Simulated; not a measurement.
# CH₂Al (doublet): PBE, r2SCAN, PBE0, B3LYP, wB97M-V, B2PLYP, RPA-PBE over vertical spin and charge gaps, cc-pVTZ

How well do these functionals follow the top wave-function level for CH₂Al (doublet) over vertical spin and charge gaps?

Program: an electronic-structure code, Gaussian basis. Level of theory: cc-pVTZ, all electrons in the functionals, frozen cores in the correlation of double hybrids and RPA. These are calculated values, not measurements.

To be run: PBE, r2SCAN, PBE0, B3LYP, wB97M-V, B2PLYP, RPA-PBE, at charge 0, doublet; charge 0, quartet; charge 1, singlet; charge 1, triplet.

7 further runs of the same task are left out: 2 for a known fault of the program, 5 set aside as unsound or not needed.

### Step 1. What is computed

The geometry is a PBE0/def2-TZVP stationary point (not a proven minimum).

4 atoms, charge 0, spin multiplicity 2.

Atoms are counted from 1 here; the program's logs count them from 0.

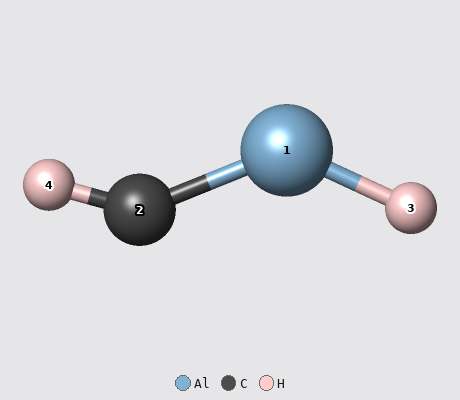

The structure; aluminium light blue, carbon dark grey, hydrogen pink; atoms are numbered from 1 in the order of the file.

No dispersion term is added; wB97M-V holds VV10 nonlocal correlation. B3LYP takes the VWN-RPA correlation.

The geometry shown and the zero of energy belong to the point charge 0, doublet. The yardstick, UCCSDT(Q), and other wave-function levels (R restricted, U unrestricted, valence and pair active spaces) come from earlier runs.

### Step 2. PBE, charge 0, doublet

in.yaml

```yaml
crystal:
  periodic: [false, false, false]
  atoms:
    - {symbol: Al, position_ang: [0.000000, -0.107766, 0.567543]}
    - {symbol: C, position_ang: [0.000000, 0.196499, -1.243154]}
    - {symbol: H, position_ang: [0.000000, 0.856616, 1.824835]}
    - {symbol: H, position_ang: [0.000000, -0.313339, -2.203862]}
basis:
  gaussian: {orbitals: cc-pVTZ}
magnetization: {spin_polarized: true, initial_magnetization: 1}
hamiltonian: {xc: {name: PBE}}
output: {orbitals: {seedname: orbitals}}
```

The run is started by

```bash
> dft run in.yaml --threads 2 --pin off --events-out ev --progress --plain --max-ram 16896MiB --backend cuda --devices 0, --max-vram 18GiB
```

Output (excerpt; [...] marks lines left out):

```text
Functional definition: PBE
  name "PBE"
  cite "Perdew, Burke & Ernzerhof, Phys. Rev. Lett. 77, 3865 (1996) doi:10.1103/PhysRevLett.77.3865"
  parent pbe
[...]
557 factors; their error is unknown
[...]
mean field -7657.42838152 eV, -281.4053026293 hartree, gradient 2.2e-5 eV, S^2 0.854534; 6 other end points of the search recorded, 0 dependent functions left out
reference -7657.42841710 eV, -281.4053039370 hartree; 11, 10 occupied and 81, 82 virtual orbitals, 557 factors
Total energy: -7657.42841710 eV, -281.4053039370 hartree
```

It took 9 s on 1 × H100 (card shared with other runs) with 2 threads of AMD EPYC 7R13, shared host; peak host memory 0.8 GiB.

From the report: ⟨S²⟩ of the determinant 0.855 (pure doublet: 0.75).

### Step 3. PBE, charge 0, quartet

in.yaml: that of step 2 with these lines changed.

```diff
@@ -9,3 +9,3 @@
   gaussian: {orbitals: cc-pVTZ}
-magnetization: {spin_polarized: true, initial_magnetization: 1}
+magnetization: {spin_polarized: true, initial_magnetization: 3}
 hamiltonian: {xc: {name: PBE}}
```

Same command.

Output (excerpt; [...] marks lines left out):

```text
Functional definition: PBE
  name "PBE"
  cite "Perdew, Burke & Ernzerhof, Phys. Rev. Lett. 77, 3865 (1996) doi:10.1103/PhysRevLett.77.3865"
  parent pbe
[...]
557 factors; their error is unknown
[...]
mean field -7656.25389214 eV, -281.3621409410 hartree, gradient 3.9e-6 eV, S^2 3.756602; 0 other end points of the search recorded, 0 dependent functions left out
reference -7656.25393073 eV, -281.3621423592 hartree; 12, 9 occupied and 80, 83 virtual orbitals, 557 factors
Total energy: -7656.25393073 eV, -281.3621423592 hartree
```

Wall time 2.9 s (1 × H100 (card shared with other runs) with 2 threads of AMD EPYC 7R13, shared host); peak host memory 0.78 GiB.

From the report: ⟨S²⟩ of the determinant 3.757 (pure quartet: 3.75).

From charge 0, doublet: +1.174 eV.

### Step 4. PBE, charge 1, singlet

in.yaml: that of step 3 with these lines changed.

```diff
@@ -9,3 +9,4 @@
   gaussian: {orbitals: cc-pVTZ}
-magnetization: {spin_polarized: true, initial_magnetization: 3}
+total_charge: 1
+magnetization: {spin_polarized: true, initial_magnetization: 0}
 hamiltonian: {xc: {name: PBE}}
```

The run is started by

```bash
> dft run in.yaml --threads 1 --pin off --events-out ev --progress --plain --max-ram 2816MiB --backend cpu
```

Output (excerpt; [...] marks lines left out):

```text
Functional definition: PBE
  name "PBE"
  cite "Perdew, Burke & Ernzerhof, Phys. Rev. Lett. 77, 3865 (1996) doi:10.1103/PhysRevLett.77.3865"
  parent pbe
[...]
557 factors; their error is unknown
[...]
mean field -7649.07549885 eV, -281.0983398530 hartree, gradient 9.9e-6 eV, S^2 0.960303; 11 other end points of the search recorded, 0 dependent functions left out
reference -7649.07553806 eV, -281.0983412942 hartree; 10, 10 occupied and 82, 82 virtual orbitals, 557 factors
Total energy: -7649.07553806 eV, -281.0983412942 hartree
```

It took 10 s on 1 thread of AMD EPYC 7R13, shared host.

From the report: ⟨S²⟩ of the determinant 0.960 (pure singlet: 0.00). The determinant is far from a pure spin state, so its energy mixes those of several spin states (harmless only where they are near-degenerate, as at dissociation).

From charge 0, doublet: +8.353 eV.

### Step 5. PBE, charge 1, triplet

in.yaml: that of step 4 with these lines changed.

```diff
@@ -10,3 +10,3 @@
 total_charge: 1
-magnetization: {spin_polarized: true, initial_magnetization: 0}
+magnetization: {spin_polarized: true, initial_magnetization: 2}
 hamiltonian: {xc: {name: PBE}}
```

The run is started by

```bash
> dft run in.yaml --threads 2 --pin off --events-out ev --progress --plain --max-ram 16896MiB --backend cuda --devices 0, --max-vram 18GiB
```

Output (excerpt; [...] marks lines left out):

```text
Functional definition: PBE
  name "PBE"
  cite "Perdew, Burke & Ernzerhof, Phys. Rev. Lett. 77, 3865 (1996) doi:10.1103/PhysRevLett.77.3865"
  parent pbe
[...]
557 factors; their error is unknown
[...]
mean field -7649.41735653 eV, -281.1109028912 hartree, gradient 2.0e-5 eV, S^2 2.005492; 0 other end points of the search recorded, 0 dependent functions left out
reference -7649.41739781 eV, -281.1109044083 hartree; 11, 9 occupied and 81, 83 virtual orbitals, 557 factors
Total energy: -7649.41739781 eV, -281.1109044083 hartree
```

Run time: 1.8 s. Hardware: 1 × H100 (card shared with other runs) with 2 threads of AMD EPYC 7R13, shared host; peak host memory 0.79 GiB.

From the report: ⟨S²⟩ of the determinant 2.005 (pure triplet: 2.00).

From charge 0, doublet: +8.011 eV.

### Step 6. r2SCAN, charge 0, doublet

in.yaml: that of step 5 with these lines changed.

```diff
@@ -9,5 +9,3 @@
   gaussian: {orbitals: cc-pVTZ}
-total_charge: 1
-magnetization: {spin_polarized: true, initial_magnetization: 2}
-hamiltonian: {xc: {name: PBE}}
-output: {orbitals: {seedname: orbitals}}
+magnetization: {spin_polarized: true, initial_magnetization: 1}
+hamiltonian: {xc: {name: r2SCAN}}
```

Same command.

Output (excerpt; [...] marks lines left out):

```text
Functional definition: r2SCAN
  name "r2SCAN"
  cite "Furness, Kaplan, Ning, Perdew & Sun, J. Phys. Chem. Lett. 11, 8208 (2020) doi:10.1021/acs.jpclett.0c02405"
  cite "Furness, Kaplan, Ning, Perdew & Sun, J. Phys. Chem. Lett. 11, 9248 (2020) doi:10.1021/acs.jpclett.0c03077"
  parent r2scan
[...]
557 factors; their error is unknown
[...]
mean field -7661.32344508 eV, -281.5484435753 hartree, gradient 2.7e-5 eV, S^2 1.109982; 7 other end points of the search recorded, 0 dependent functions left out
reference -7661.32346016 eV, -281.5484441291 hartree; 11, 10 occupied and 81, 82 virtual orbitals, 557 factors
Total energy: -7661.32346016 eV, -281.5484441291 hartree
```

Run time: 16 s. Hardware: 1 × H100 (card shared with other runs) with 2 threads of AMD EPYC 7R13, shared host; peak host memory 0.82 GiB.

From the report: ⟨S²⟩ of the determinant 1.110 (pure doublet: 0.75).

### Step 7. r2SCAN, charge 0, quartet

in.yaml: that of step 6 with these lines changed.

```diff
@@ -9,3 +9,3 @@
   gaussian: {orbitals: cc-pVTZ}
-magnetization: {spin_polarized: true, initial_magnetization: 1}
+magnetization: {spin_polarized: true, initial_magnetization: 3}
 hamiltonian: {xc: {name: r2SCAN}}
```

Launched as before.

Output (excerpt; [...] marks lines left out):

```text
Functional definition: r2SCAN
  name "r2SCAN"
  cite "Furness, Kaplan, Ning, Perdew & Sun, J. Phys. Chem. Lett. 11, 8208 (2020) doi:10.1021/acs.jpclett.0c02405"
  cite "Furness, Kaplan, Ning, Perdew & Sun, J. Phys. Chem. Lett. 11, 9248 (2020) doi:10.1021/acs.jpclett.0c03077"
  parent r2scan
[...]
557 factors; their error is unknown
[...]
mean field -7660.37034784 eV, -281.5134178977 hartree, gradient 4.5e-5 eV, S^2 3.762533; 0 other end points of the search recorded, 0 dependent functions left out
reference -7660.37036301 eV, -281.5134184552 hartree; 12, 9 occupied and 80, 83 virtual orbitals, 557 factors
Total energy: -7660.37036301 eV, -281.5134184552 hartree
```

It took 3.2 s on 1 × H100 (card shared with other runs) with 2 threads of AMD EPYC 7R13, shared host; peak host memory 0.81 GiB.

From the report: ⟨S²⟩ of the determinant 3.763 (pure quartet: 3.75).

From charge 0, doublet: +0.953 eV.

### Step 8. r2SCAN, charge 1, singlet

in.yaml: that of step 7 with these lines changed.

```diff
@@ -9,3 +9,5 @@
   gaussian: {orbitals: cc-pVTZ}
-magnetization: {spin_polarized: true, initial_magnetization: 3}
+total_charge: 1
+magnetization: {spin_polarized: true, initial_magnetization: 0}
 hamiltonian: {xc: {name: r2SCAN}}
+output: {forces: true}
```

The run is started by

```bash
> dft run in.yaml --threads 1 --pin off --events-out ev --progress --plain --max-ram 2816MiB --backend cpu
```

Output:

```text
Functional definition: r2SCAN
  name "r2SCAN"
  cite "Furness, Kaplan, Ning, Perdew & Sun, J. Phys. Chem. Lett. 11, 8208 (2020) doi:10.1021/acs.jpclett.0c02405"
  cite "Furness, Kaplan, Ning, Perdew & Sun, J. Phys. Chem. Lett. 11, 9248 (2020) doi:10.1021/acs.jpclett.0c03077"
  parent r2scan
  parameter k0 = 0.174
  parameter k1 = 0.065
  parameter a1 = 4.9479
  exchange = r2scan_x(k0 = k0, k1 = k1, a1 = a1)
  correlation = r2scan_c
557 factors; their error is unknown
mean field evaluation 1: about -7588.4448 eV, gradient 8.4e1 eV
mean field evaluation 2: about -7408.1093 eV, gradient 1.0e2 eV
mean field evaluation 4: about -7631.0373 eV, gradient 4.2e1 eV
mean field evaluation 8: about -7652.0549 eV, gradient 6.3e-1 eV
mean field evaluation 16: about -7652.0474 eV, gradient 1.1e-4 eV
mean field evaluation 32: about -7653.1042 eV, gradient 2.7e-5 eV
mean field evaluation 64: about -7652.0474 eV, gradient 8.2e-6 eV
mean field evaluation 96: about -7652.0474 eV, gradient 1.7e-6 eV
mean field evaluation 128: about -7653.0634 eV, gradient 6.1e-1 eV
mean field -7653.10417261 eV, -281.2463908830 hartree, gradient 5.4e-7 eV, S^2 0.982760; 9 other end points of the search recorded, 0 dependent functions left out
the calculation of the forces begins
reference -7653.10418751 eV, -281.2463914308 hartree; 10, 10 occupied and 82, 82 virtual orbitals, 557 factors
Total energy: -7653.10418751 eV, -281.2463914308 hartree
Atom 0 at     0.000000    -0.107766     0.567543 Å, force     0.000000     1.261372     1.052734 eV/Å
Atom 1 at     0.000000     0.196499    -1.243154 Å, force    -0.000000    -0.987652    -0.909347 eV/Å
Atom 2 at     0.000000     0.856616     1.824835 Å, force    -0.000000    -0.678122     0.053152 eV/Å
Atom 3 at     0.000000    -0.313339    -2.203862 Å, force     0.000000     0.404402    -0.196540 eV/Å
Dipole moment:    -0.000000    -0.400994     0.212153 e Å
```

Wall time 27 s (1 thread of AMD EPYC 7R13, shared host); peak memory 0.26 GiB.

From the report: ⟨S²⟩ of the determinant 0.983 (pure singlet: 0.00). The determinant is far from a pure spin state, so its energy mixes those of several spin states (harmless only where they are near-degenerate, as at dissociation).

From charge 0, doublet: +8.219 eV.

### Step 9. r2SCAN, charge 1, triplet

in.yaml: that of step 8 with these lines changed.

```diff
@@ -10,4 +10,3 @@
 total_charge: 1
-magnetization: {spin_polarized: true, initial_magnetization: 0}
+magnetization: {spin_polarized: true, initial_magnetization: 2}
 hamiltonian: {xc: {name: r2SCAN}}
-output: {forces: true}
```

The run is started by

```bash
> dft run in.yaml --threads 2 --pin off --events-out ev --progress --plain --max-ram 16896MiB --backend cuda --devices 0, --max-vram 18GiB
```

Output (excerpt; [...] marks lines left out):

```text
Functional definition: r2SCAN
  name "r2SCAN"
  cite "Furness, Kaplan, Ning, Perdew & Sun, J. Phys. Chem. Lett. 11, 8208 (2020) doi:10.1021/acs.jpclett.0c02405"
  cite "Furness, Kaplan, Ning, Perdew & Sun, J. Phys. Chem. Lett. 11, 9248 (2020) doi:10.1021/acs.jpclett.0c03077"
  parent r2scan
[...]
557 factors; their error is unknown
[...]
mean field -7653.40426359 eV, -281.2574190233 hartree, gradient 1.5e-5 eV, S^2 2.010881; 0 other end points of the search recorded, 0 dependent functions left out
reference -7653.40427886 eV, -281.2574195843 hartree; 11, 9 occupied and 81, 83 virtual orbitals, 557 factors
Total energy: -7653.40427886 eV, -281.2574195843 hartree
```

It took 1.8 s on 1 × H100 (card shared with other runs) with 2 threads of AMD EPYC 7R13, shared host; peak host memory 0.81 GiB.

From the report: ⟨S²⟩ of the determinant 2.011 (pure triplet: 2.00).

From charge 0, doublet: +7.919 eV.

### Step 10. PBE0, charge 0, doublet

in.yaml: that of step 9 with these lines changed.

```diff
@@ -9,4 +9,4 @@
   gaussian: {orbitals: cc-pVTZ}
-total_charge: 1
-magnetization: {spin_polarized: true, initial_magnetization: 2}
-hamiltonian: {xc: {name: r2SCAN}}
+magnetization: {spin_polarized: true, initial_magnetization: 1}
+hamiltonian: {xc: {name: PBE0}}
+output: {orbitals: {seedname: orbitals}}
```

Same command.

Output (excerpt; [...] marks lines left out):

```text
Functional definition: PBE0
  name "PBE0"
  cite "Adamo & Barone, J. Chem. Phys. 110, 6158 (1999) doi:10.1063/1.478522"
  cite "Perdew, Burke & Ernzerhof, Phys. Rev. Lett. 77, 3865 (1996) doi:10.1103/PhysRevLett.77.3865"
  parent pbe
[...]
578 factors; their error is unknown
[...]
mean field -7658.11387751 eV, -281.4304941424 hartree, gradient 1.7e-5 eV, S^2 1.121207; 4 other end points of the search recorded, 0 dependent functions left out
reference -7658.11390465 eV, -281.4304951398 hartree; 11, 10 occupied and 81, 82 virtual orbitals, 578 factors
Total energy: -7658.11390465 eV, -281.4304951398 hartree
```

Run time: 13 s. Hardware: 1 × H100 (card shared with other runs) with 2 threads of AMD EPYC 7R13, shared host; peak host memory 0.81 GiB.

From the report: ⟨S²⟩ of the determinant 1.121 (pure doublet: 0.75).

The fields below are evaluated on a grid from the run's orbitals.

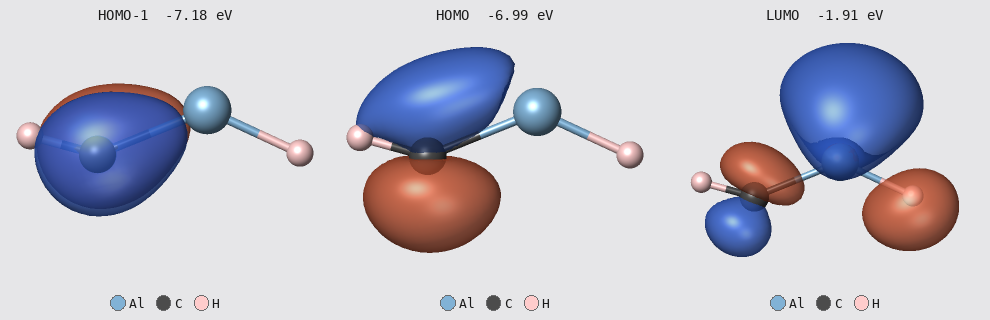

Frontier orbitals at PBE0/cc-pVTZ (alpha spin); each surface holds 70 % of the orbital's density, blue and red mark the sign.

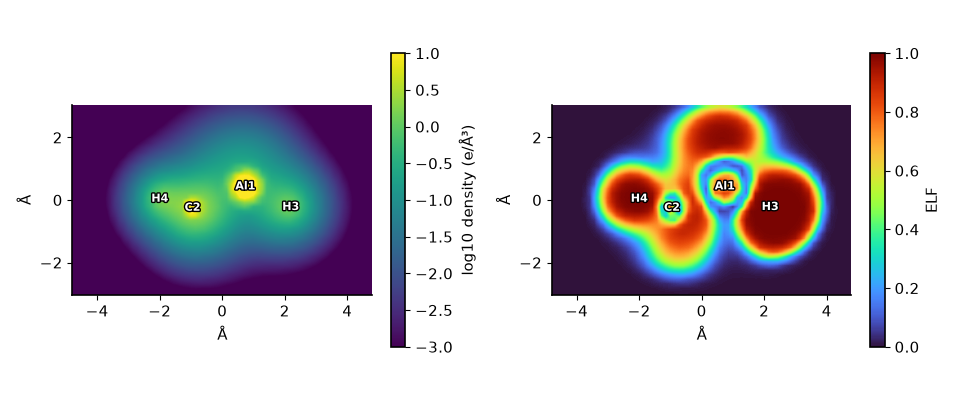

Density (left) and ELF (right) in a plane through or near 4 of the atoms.

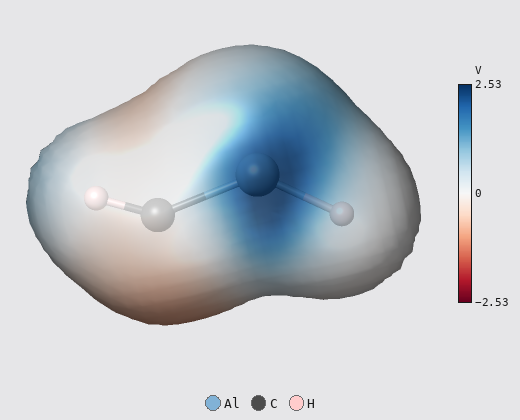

Electrostatic potential on the surface of density 0.002 e/bohr³; red is low, blue high. It runs from -0.99 V near C2 to 2.53 V near Al1.

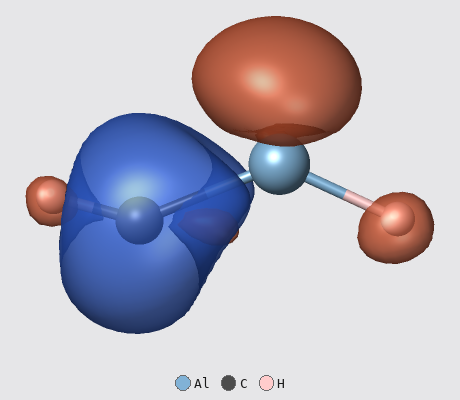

Spin density at ±0.03 e/Å³ (alpha excess blue, beta excess red).

### Step 11. PBE0, charge 0, quartet

in.yaml: that of step 10 with these lines changed.

```diff
@@ -9,3 +9,3 @@
   gaussian: {orbitals: cc-pVTZ}
-magnetization: {spin_polarized: true, initial_magnetization: 1}
+magnetization: {spin_polarized: true, initial_magnetization: 3}
 hamiltonian: {xc: {name: PBE0}}
```

The command is unchanged.

Output (excerpt; [...] marks lines left out):

```text
Functional definition: PBE0
  name "PBE0"
  cite "Adamo & Barone, J. Chem. Phys. 110, 6158 (1999) doi:10.1063/1.478522"
  cite "Perdew, Burke & Ernzerhof, Phys. Rev. Lett. 77, 3865 (1996) doi:10.1103/PhysRevLett.77.3865"
  parent pbe
[...]
578 factors; their error is unknown
[...]
mean field -7657.18788487 eV, -281.3964645404 hartree, gradient 5.2e-5 eV, S^2 3.758504; 0 other end points of the search recorded, 0 dependent functions left out
reference -7657.18791379 eV, -281.3964656035 hartree; 12, 9 occupied and 80, 83 virtual orbitals, 578 factors
Total energy: -7657.18791379 eV, -281.3964656035 hartree
```

It took 3.1 s on 1 × H100 (card shared with other runs) with 2 threads of AMD EPYC 7R13, shared host; peak host memory 0.8 GiB.

From the report: ⟨S²⟩ of the determinant 3.759 (pure quartet: 3.75).

From charge 0, doublet: +0.926 eV.

### Step 12. PBE0, charge 1, singlet

in.yaml: that of step 11 with these lines changed.

```diff
@@ -9,4 +9,5 @@
   gaussian: {orbitals: cc-pVTZ}
-magnetization: {spin_polarized: true, initial_magnetization: 3}
+total_charge: 1
+magnetization: {spin_polarized: true, initial_magnetization: 0}
 hamiltonian: {xc: {name: PBE0}}
-output: {orbitals: {seedname: orbitals}}
+output: {forces: true, orbitals: {seedname: orbitals}}
```

The run is started by

```bash
> dft run in.yaml --threads 1 --pin off --events-out ev --progress --plain --max-ram 2816MiB --backend cpu
```

Output (excerpt; [...] marks lines left out):

```text
Functional definition: PBE0
  name "PBE0"
  cite "Adamo & Barone, J. Chem. Phys. 110, 6158 (1999) doi:10.1063/1.478522"
  cite "Perdew, Burke & Ernzerhof, Phys. Rev. Lett. 77, 3865 (1996) doi:10.1103/PhysRevLett.77.3865"
  parent pbe
[...]
578 factors; their error is unknown
[...]
mean field -7649.87206888 eV, -281.1276132618 hartree, gradient 4.5e-7 eV, S^2 0.969005; 5 other end points of the search recorded, 0 dependent functions left out
[...]
Total energy: -7649.87209838 eV, -281.1276143458 hartree
Atom 0 at     0.000000    -0.107766     0.567543 Å, force     0.000000     1.256549     0.966779 eV/Å
Atom 1 at     0.000000     0.196499    -1.243154 Å, force    -0.000000    -0.938365    -0.827514 eV/Å
Atom 2 at     0.000000     0.856616     1.824835 Å, force    -0.000000    -0.677092     0.065189 eV/Å
Atom 3 at     0.000000    -0.313339    -2.203862 Å, force     0.000000     0.358908    -0.204455 eV/Å
Dipole moment:    -0.000000    -0.408505     0.230896 e Å
```

Wall time 7.5 s (1 thread of AMD EPYC 7R13, shared host).

From the report: ⟨S²⟩ of the determinant 0.969 (pure singlet: 0.00). The determinant is far from a pure spin state, so its energy mixes those of several spin states (harmless only where they are near-degenerate, as at dissociation).

From charge 0, doublet: +8.242 eV.

### Step 13. PBE0, charge 1, triplet

in.yaml: that of step 12 with these lines changed.

```diff
@@ -10,4 +10,4 @@
 total_charge: 1
-magnetization: {spin_polarized: true, initial_magnetization: 0}
+magnetization: {spin_polarized: true, initial_magnetization: 2}
 hamiltonian: {xc: {name: PBE0}}
-output: {forces: true, orbitals: {seedname: orbitals}}
+output: {orbitals: {seedname: orbitals}}
```

The run is started by

```bash
> dft run in.yaml --threads 2 --pin off --events-out ev --progress --plain --max-ram 16896MiB --backend cuda --devices 0, --max-vram 18GiB
```

Output (excerpt; [...] marks lines left out):

```text
Functional definition: PBE0
  name "PBE0"
  cite "Adamo & Barone, J. Chem. Phys. 110, 6158 (1999) doi:10.1063/1.478522"
  cite "Perdew, Burke & Ernzerhof, Phys. Rev. Lett. 77, 3865 (1996) doi:10.1103/PhysRevLett.77.3865"
  parent pbe
[...]
578 factors; their error is unknown
[...]
mean field -7650.24880769 eV, -281.1414581577 hartree, gradient 7.1e-5 eV, S^2 2.006802; 0 other end points of the search recorded, 0 dependent functions left out
reference -7650.24883855 eV, -281.1414592919 hartree; 11, 9 occupied and 81, 83 virtual orbitals, 578 factors
Total energy: -7650.24883855 eV, -281.1414592919 hartree
```

It took 1.6 s on 1 × H100 (card shared with other runs) with 2 threads of AMD EPYC 7R13, shared host; peak host memory 0.81 GiB.

From the report: ⟨S²⟩ of the determinant 2.007 (pure triplet: 2.00).

From charge 0, doublet: +7.865 eV.

### Step 14. B3LYP, charge 0, doublet

in.yaml: that of step 13 with these lines changed.

```diff
@@ -9,5 +9,3 @@
   gaussian: {orbitals: cc-pVTZ}
-total_charge: 1
-magnetization: {spin_polarized: true, initial_magnetization: 2}
-hamiltonian: {xc: {name: PBE0}}
-output: {orbitals: {seedname: orbitals}}
+magnetization: {spin_polarized: true, initial_magnetization: 1}
+hamiltonian: {xc: {name: B3LYP}}
```

The command is unchanged.

Output (excerpt; [...] marks lines left out):

```text
Functional definition: B3LYP
  name "B3LYP"
  cite "Stephens, Devlin, Chabalowski & Frisch, J. Phys. Chem. 98, 11623 (1994) doi:10.1021/j100096a001"
  cite "Becke, Phys. Rev. A 38, 3098 (1988) doi:10.1103/PhysRevA.38.3098"
  cite "Lee, Yang & Parr, Phys. Rev. B 37, 785 (1988) doi:10.1103/PhysRevB.37.785"
  cite "Vosko, Wilk & Nusair, Can. J. Phys. 58, 1200 (1980) doi:10.1139/p80-159"
[...]
569 factors; their error is unknown
[...]
mean field -7663.37313955 eV, -281.6237684577 hartree, gradient 2.9e-5 eV, S^2 0.975128; 3 other end points of the search recorded, 0 dependent functions left out
reference -7663.37334994 eV, -281.6237761892 hartree; 11, 10 occupied and 81, 82 virtual orbitals, 569 factors
Total energy: -7663.37334994 eV, -281.6237761892 hartree
```

Run time: 9.5 s. Hardware: 1 × H100 (card shared with other runs) with 2 threads of AMD EPYC 7R13, shared host; peak host memory 0.81 GiB.

From the report: ⟨S²⟩ of the determinant 0.975 (pure doublet: 0.75).

### Step 15. B3LYP, charge 0, quartet

in.yaml: that of step 14 with these lines changed.

```diff
@@ -9,3 +9,3 @@
   gaussian: {orbitals: cc-pVTZ}
-magnetization: {spin_polarized: true, initial_magnetization: 1}
+magnetization: {spin_polarized: true, initial_magnetization: 3}
 hamiltonian: {xc: {name: B3LYP}}
```

Same command.

Output (excerpt; [...] marks lines left out):

```text
Functional definition: B3LYP
  name "B3LYP"
  cite "Stephens, Devlin, Chabalowski & Frisch, J. Phys. Chem. 98, 11623 (1994) doi:10.1021/j100096a001"
  cite "Becke, Phys. Rev. A 38, 3098 (1988) doi:10.1103/PhysRevA.38.3098"
  cite "Lee, Yang & Parr, Phys. Rev. B 37, 785 (1988) doi:10.1103/PhysRevB.37.785"
  cite "Vosko, Wilk & Nusair, Can. J. Phys. 58, 1200 (1980) doi:10.1139/p80-159"
[...]
569 factors; their error is unknown
[...]
mean field -7662.28709201 eV, -281.5838569468 hartree, gradient 1.4e-5 eV, S^2 3.757071; 0 other end points of the search recorded, 0 dependent functions left out
reference -7662.28730319 eV, -281.5838647073 hartree; 12, 9 occupied and 80, 83 virtual orbitals, 569 factors
Total energy: -7662.28730319 eV, -281.5838647073 hartree
```

It took 3.8 s on 1 × H100 (card shared with other runs) with 2 threads of AMD EPYC 7R13, shared host; peak host memory 0.81 GiB.

From the report: ⟨S²⟩ of the determinant 3.757 (pure quartet: 3.75).

From charge 0, doublet: +1.086 eV.

[end of part 1 of 3]
